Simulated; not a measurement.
# Counting the atoms in a cell of Si

Si in the tetragonal space group I4₁/amd, a = 4.759 Å and c = 2.619 Å. This is the relaxed structure, by LDA.

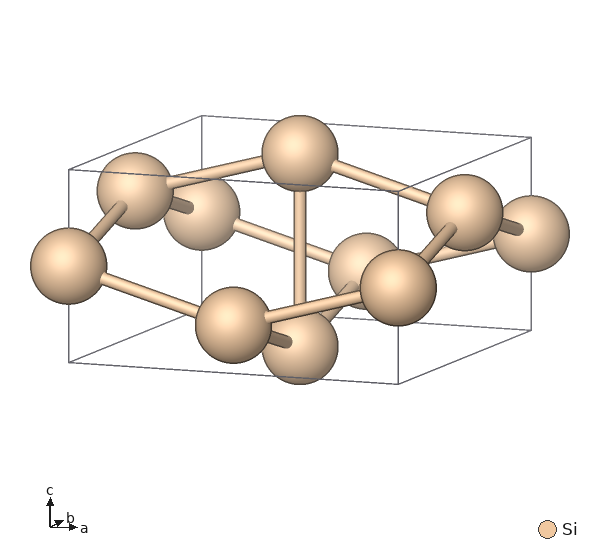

An atom on a face belongs half to this cell, one on an edge a quarter and one at a corner an eighth, since the neighbouring cells share it. That gives:

| element | place | drawn | share of each | atoms |
| --- | --- | --- | --- | --- |
| Si | on an edge | 4 | 1/4 | 1 |
| Si | on a face | 6 | 1/2 | 3 |

So the cell holds 4 Si.

Its volume is 59.31 Å³ and the atoms in it weigh 112.34 u, so the density is 112.34 × 1.6605 / 59.31 = 3.15 g/cm³.

Si normally takes another structure (Fd3̄m).

The underlying crystal structure is not the ambient form of Si, or its cell was measured under non-ambient conditions.

Measured cost: 12 s on 4 threads of Arm Neoverse V1, shared host (cell relaxation, LDA, Si, 2 atoms, k-mesh 16×16×16, cutoff 420 eV).
